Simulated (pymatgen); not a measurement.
# Cr₂CoO₄ seen with X-rays and with neutrons

Cochromite (Cr₂CoO₄), cubic, space group Fd3̄m (No. 227); a = 8.335 Å. Both patterns were computed from this one structure by kinematic theory, for X-rays of 1 Å and neutrons of 1.1545 Å (nuclear scattering alone). The axis d doesn’t depend on the wavelength, so lines of the same planes stand at the same place.

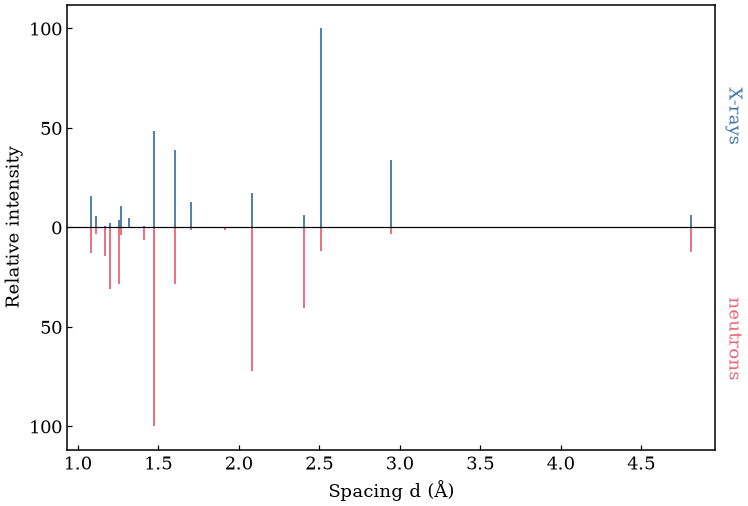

In the range that both cover, (311) (d = 2.513 Å) is the strongest line with X-rays and (440) (d = 1.473 Å) with neutrons. (400) goes from 17 % with X-rays to 72 % with neutrons. (311) goes from 100 % with X-rays to 12 % with neutrons. X-rays scatter from electrons, so Co with 27 of them outweighs O with 8, and the atoms' scattering falls off towards small d. Neutrons scatter from nuclei, without such a fall-off, and with scattering lengths that have nothing to do with the number of electrons: 2.5 fm for Co, 3.6 fm for Cr and 5.8 fm for O. Both patterns are scaled to their strongest line in the range shown; lines under about 0.5 % are missing.

Measured cost of the runs behind these results (pymatgen, Cr2CoO4), all on 1 thread of Arm Neoverse V2, shared host:

| run | wall time |
| --- | --- |
| X-ray powder pattern | 1.5 s |
| neutron powder pattern | 1.5 s |
